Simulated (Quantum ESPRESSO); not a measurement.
## CsYbBr3: parallel moments in the primitive cell

Aim: the moments that CsYbBr3 holds when they start parallel.

Program: Quantum ESPRESSO 7.5. Level of theory: PBE with U = 7.5 eV on Yb f (atomic projectors); plane waves with SSSP 1.3 efficiency PBE potentials, no spin-orbit coupling. Results are calculated unless marked as measured.

## (1) Set-up

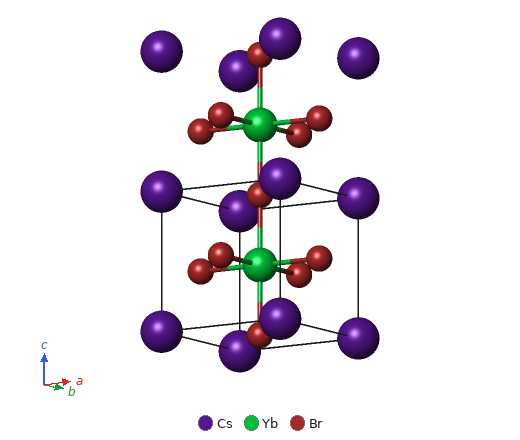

The starting structure, seen from a free direction (caesium purple, ytterbium green, bromine red). 1×1×2 cells are drawn. Some periodic images of atoms are drawn too.

The cell comes from Materials Project 2023-11-01, a database of computed structures, and need not be the stable phase.

## (2) Run 1 (ferro +)

The signs are those of the starting moments on the seeded atoms, the atoms that are given a moment.

The input, pw.in:

```
&CONTROL
  calculation = 'scf'
  prefix = 'pwscf'
  outdir = './tmp'
  pseudo_dir = './pseudo'
  disk_io = 'nowf'
/
&SYSTEM
  ibrav = 0
  celldm(1) = 8
  nat = 5
  ntyp = 3
  ecutwfc = 50
  ecutrho = 400
  nbnd = 37
  occupations = 'smearing'
  smearing = 'fd'
  degauss = 0.00999582
  nspin = 2
  starting_magnetization(1) = 0
  starting_magnetization(2) = 0.0417
  starting_magnetization(3) = 0
/
&ELECTRONS
  conv_thr = 1d-08
  electron_maxstep = 150
  mixing_beta = 0.3
/
ATOMIC_SPECIES
Cs    132.9055 Cs_pbe_v1.uspp.F.UPF
Yb    173.0540 Yb.paw.z_24.atompaw.wentzcovitch.v1.2.upf
Br     79.9040 br_pbe_v1.4.uspp.F.UPF
CELL_PARAMETERS alat
   1.3552428377938    0.0000000000000    0.0000000000000
   0.0000000000000    1.3552428377938    0.0000000000000
   0.0000000000000    0.0000000000000    1.3552428377938
ATOMIC_POSITIONS crystal
Cs      0.0000000000    0.0000000000    0.0000000000
Yb      0.5000000000    0.5000000000    0.5000000000
Br      0.0000000000    0.5000000000    0.5000000000
Br      0.5000000000    0.5000000000    0.0000000000
Br      0.5000000000    0.0000000000    0.5000000000
K_POINTS automatic
4 4 4 0 0 0
HUBBARD {atomic}
U Yb-4f 7.5000
```

The run is started by

```sh
OMP_NUM_THREADS=1 mpirun -n 4 pw.x -nk 4 -in pw.in > pw.out
```

Log:

```text
Program PWSCF v.7.5 starts

     file Yb.paw.z_24.atompaw.wentzcovitch.v1.2.upf: wavefunction(s)  6S 0P 5D 0D 4F 0F renormalized
     Message from routine setup:
     using ibrav=0 with symmetry is DISCOURAGED, use correct ibrav instead

     K-points division:     npool     =       4
     Subspace diagonalization in iterative solution of the eigenvalue problem:

     G-vector sticks info
     --------------------
     sticks:   dense  smooth     PW     G-vecs:    dense   smooth      PW
     Sum        3745    1877    545               172317    61037    9315

     Using Slab Decomposition

     bravais-lattice index     =            0
     lattice parameter (alat)  =       8.0000  a.u.
     unit-cell volume          =    1274.4457 (a.u.)^3
     number of atoms/cell      =            5
     number of atomic types    =            3
     number of electrons       =        54.00
     number of Kohn-Sham states=           37
     kinetic-energy cutoff     =      50.0000  Ry
     charge density cutoff     =     400.0000  Ry
     scf convergence threshold =      1.0E-08
     mixing beta               =       0.3000
     number of iterations used =            8  plain     mixing
     Exchange-correlation=  SLA  PW   PBX  PBC
                           (   1   4   3   4   0   0   0)
     Hubbard projectors: atomic
     Hubbard parameters of DFT+U (Dudarev formulation) in eV:
     U(Yb-4f) =  7.5000

     Internal variables: lda_plus_u =T, lda_plus_u_kind = 0

     Internal variables: orbital_resolved =F, hub_pot_fix =F, apply_U = F

     celldm(1)=   8.000000  celldm(2)=   0.000000  celldm(3)=   0.000000
     celldm(4)=   0.000000  celldm(5)=   0.000000  celldm(6)=   0.000000

     crystal axes: (cart. coord. in units of alat)
               a(1) = (   1.355243   0.000000   0.000000 )
               a(2) = (   0.000000   1.355243   0.000000 )
               a(3) = (   0.000000   0.000000   1.355243 )

     reciprocal axes: (cart. coord. in units 2 pi/alat)
               b(1) = (  0.737875  0.000000  0.000000 )
               b(2) = (  0.000000  0.737875  0.000000 )
               b(3) = (  0.000000  0.000000  0.737875 )

     PseudoPot. # 1 for Cs read from file:
     Cs_pbe_v1.uspp.F.UPF
     Pseudo is Ultrasoft + core correction, Zval =  9.0
     Generated by new atomic code, or converted to UPF format
     Using radial grid of  905 points,  6 beta functions with:
                l(1) =   0
                l(2) =   0
                l(3) =   1
                l(4) =   1
                l(5) =   2
                l(6) =   2
     Q(r) pseudized with  6 coefficients,  rinner =    1.500   1.500   1.500
                                                       1.500   1.500

     PseudoPot. # 2 for Yb read from file:
     Yb.paw.z_24.atompaw.wentzcovitch.v1.2.upf
     Pseudo is Projector augmented-wave + core cor, Zval = 24.0
     Generated using ATOMPAW code
     Shape of augmentation charge: BESSEL
     Using radial grid of 1117 points,  8 beta functions with:
                l(1) =   0
                l(2) =   0
                l(3) =   1
                l(4) =   1
                l(5) =   2
                l(6) =   2
                l(7) =   3
                l(8) =   3
     Q(r) pseudized with 0 coefficients

     PseudoPot. # 3 for Br read from file:
     br_pbe_v1.4.uspp.F.UPF
     Pseudo is Ultrasoft + core correction, Zval =  7.0
     Generated by new atomic code, or converted to UPF format
     Using radial grid of  879 points,  6 beta functions with:
                l(1) =   0
                l(2) =   0
                l(3) =   1
                l(4) =   1
                l(5) =   2
                l(6) =   2
     Q(r) pseudized with  8 coefficients,  rinner =    1.100   1.100   1.100
                                                       1.100   1.100

     atomic species   valence    mass     pseudopotential
     Cs                9.00   132.90550     Cs( 1.00)
     Yb               24.00   173.05400     Yb( 1.00)
     Br                7.00    79.90400     Br( 1.00)

     Starting magnetic structure
     atomic species   magnetization
     Cs              0.000
     Yb              0.042
     Br              0.000

     48 Sym. Ops., with inversion, found

   Cartesian axes

     site n.     atom                  positions (alat units)
         1        Cs     tau(   1) = (   0.0000000   0.0000000   0.0000000  )
         2        Yb     tau(   2) = (   0.6776214   0.6776214   0.6776214  )
         3        Br     tau(   3) = (   0.0000000   0.6776214   0.6776214  )
         4        Br     tau(   4) = (   0.6776214   0.6776214   0.0000000  )
         5        Br     tau(   5) = (   0.6776214   0.0000000   0.6776214  )

     number of k points=    10  Fermi-Dirac smearing, width (Ry)=  0.0100
                       cart. coord. in units 2pi/alat
        k(    1) = (   0.0000000   0.0000000   0.0000000), wk =   0.0156250
        k(    2) = (   0.0000000   0.0000000   0.1844688), wk =   0.0937500
        k(    3) = (   0.0000000   0.0000000  -0.3689376), wk =   0.0468750
        k(    4) = (   0.0000000   0.1844688   0.1844688), wk =   0.1875000
        k(    5) = (   0.0000000   0.1844688  -0.3689376), wk =   0.1875000
        [... 5 further k-points ...]

     Dense  grid:   172317 G-vectors     FFT dimensions: (  72,  72,  72)

     Smooth grid:    61037 G-vectors     FFT dimensions: (  50,  50,  50)

     Generating pointlists ...
     new r_m :   0.3953 (alat units)  3.1624 (a.u.) for type    1
     new r_m :   0.2795 (alat units)  2.2362 (a.u.) for type    2
     new r_m :   0.2795 (alat units)  2.2362 (a.u.) for type    3

     Initial potential from superposition of free atoms

     starting charge      53.9565, renormalised to      54.0000

     STARTING HUBBARD OCCUPATIONS:

     =================== HUBBARD OCCUPATIONS ===================
     ------------------------ ATOM    2 ------------------------
     Tr[ns(  2)] (up, down, total) =   7.00000  6.00000 13.00000
     Atomic magnetic moment for atom   2 =   1.00000
     [... lines left out ...]
     Number of occupied Hubbard levels =   13.0000

     Atomic wfc used for Hubbard projectors are NOT orthogonalized

     Starting wfcs are   57 randomized atomic wfcs
     Checking if some PAW data can be deallocated...

     Self-consistent Calculation

     iteration #  1     ecut=    50.00 Ry     beta= 0.30
     Davidson diagonalization with overlap
     ethr =  1.00E-02,  avg # of iterations =  3.1

     =================== HUBBARD OCCUPATIONS ===================
     ------------------------ ATOM    2 ------------------------
     Tr[ns(  2)] (up, down, total) =   7.01317  7.01287 14.02605
     Atomic magnetic moment for atom   2 =   0.00030
     [... lines left out ...]
     Number of occupied Hubbard levels =   14.0260

     Threshold (ethr) on eigenvalues was too large:
     Diagonalizing with lowered threshold

     Davidson diagonalization with overlap
     ethr =  7.58E-04,  avg # of iterations =  4.0

     total energy              =   -1215.26640797 Ry
     estimated scf accuracy    <       0.40518449 Ry

     total magnetization       =     0.00 Bohr mag/cell
     absolute magnetization    =     0.04 Bohr mag/cell

     iteration #  2     ecut=    50.00 Ry     beta= 0.30
     Davidson diagonalization with overlap
     ethr =  7.50E-04,  avg # of iterations =  3.0

     total energy              =   -1215.37579328 Ry
     estimated scf accuracy    <       0.03499314 Ry

     total magnetization       =     0.00 Bohr mag/cell
     absolute magnetization    =     0.04 Bohr mag/cell

     iteration #  3     ecut=    50.00 Ry     beta= 0.30
     Davidson diagonalization with overlap
     ethr =  6.48E-05,  avg # of iterations =  9.1

     total energy              =   -1215.37972187 Ry
     estimated scf accuracy    <       0.01131849 Ry

     total magnetization       =     0.00 Bohr mag/cell
     absolute magnetization    =     0.02 Bohr mag/cell

     [... further iterations left out ...]

     iteration # 12     ecut=    50.00 Ry     beta= 0.30
     Davidson diagonalization with overlap
     ethr =  1.77E-10,  avg # of iterations =  6.5

     total energy              =   -1215.38656856 Ry
     estimated scf accuracy    <       0.00000007 Ry

     total magnetization       =    -0.00 Bohr mag/cell
     absolute magnetization    =     0.00 Bohr mag/cell

     iteration # 13     ecut=    50.00 Ry     beta= 0.30
     Davidson diagonalization with overlap
     ethr =  1.35E-10,  avg # of iterations =  4.2

     total energy              =   -1215.38656869 Ry
     estimated scf accuracy    <       0.00000006 Ry

     total magnetization       =    -0.00 Bohr mag/cell
     absolute magnetization    =     0.00 Bohr mag/cell

     iteration # 14     ecut=    50.00 Ry     beta= 0.30
     Davidson diagonalization with overlap
     ethr =  1.10E-10,  avg # of iterations =  1.0

     total energy              =   -1215.38656864 Ry
     estimated scf accuracy    <       0.00000005 Ry

     total magnetization       =     0.00 Bohr mag/cell
     absolute magnetization    =     0.00 Bohr mag/cell

     iteration # 15     ecut=    50.00 Ry     beta= 0.30
     Davidson diagonalization with overlap
     ethr =  1.02E-10,  avg # of iterations =  3.0

     Magnetic moment per site  (integrated on atomic sphere of radius R)
     atom   1 (R=0.395)  charge=  7.7729  magn= -0.0000
     atom   2 (R=0.280)  charge= 21.8507  magn= -0.0000
     atom   3 (R=0.280)  charge=  5.6888  magn= -0.0000
     atom   4 (R=0.280)  charge=  5.6888  magn= -0.0000
     atom   5 (R=0.280)  charge=  5.6888  magn= -0.0000

     End of self-consistent calculation

     =================== HUBBARD OCCUPATIONS ===================
     ------------------------ ATOM    2 ------------------------
     Tr[ns(  2)] (up, down, total) =   6.97609  6.97609 13.95217
     Atomic magnetic moment for atom   2 =   0.00000
     [... lines left out ...]
     Number of occupied Hubbard levels =   13.9522

     [... lines left out ...]
     the Fermi energy is     6.1524 ev

!    total energy              =   -1215.38656867 Ry
     estimated scf accuracy    <          2.1E-10 Ry
     smearing contrib. (-TS)   =      -0.00000146 Ry
     internal energy E=F+TS    =   -1215.38656720 Ry

     The total energy is F=E-TS. E is the sum of the following terms:
     one-electron contribution =    -565.30243735 Ry
     hartree contribution      =     270.17909920 Ry
     xc contribution           =    -147.38440706 Ry
     ewald contribution        =    -287.38186787 Ry
     Hubbard energy            =       0.01313519 Ry
     one-center paw contrib.   =    -485.51008932 Ry

     total magnetization       =     0.00 Bohr mag/cell
     absolute magnetization    =     0.00 Bohr mag/cell

     convergence has been achieved in  15 iterations

=------------------------------------------------------------------------------=
   JOB DONE.
=------------------------------------------------------------------------------=
```

Run time: 79 s. Hardware: 4 MPI ranks of AMD EPYC 9R14 (Zen 4), shared host; peak memory 2.3 GiB; 5.2 min of CPU time.

The spin moment in the atom's sphere vanishes on all atoms.

Numbers from this step:

| Property | Result |
| --- | --- |
| smearing term TS | 1.99e-5 eV |
| magnetization | 0 μB |
| absolute magnetization | 0 μB |
| final state | non-magnetic |

(Part 1 of 2 ends here.)

[Logs and program files are shortened in this print: banners, set-up blocks, solver, clock and traceback lines can be left out without a mark of their own.]

[Logs are printed without paths, hosts, clocks, repeated set-up lines and the standing remarks that a program may print on its own settings, such as how far it seeks lower states.]

[Hosts, paths, dates, database ids (printed as entryN), source tags and the programs' standing remarks are cut or masked in the printed files.]

[Where a cell is said to come from a database of computed structures, the database is the Materials Project.]
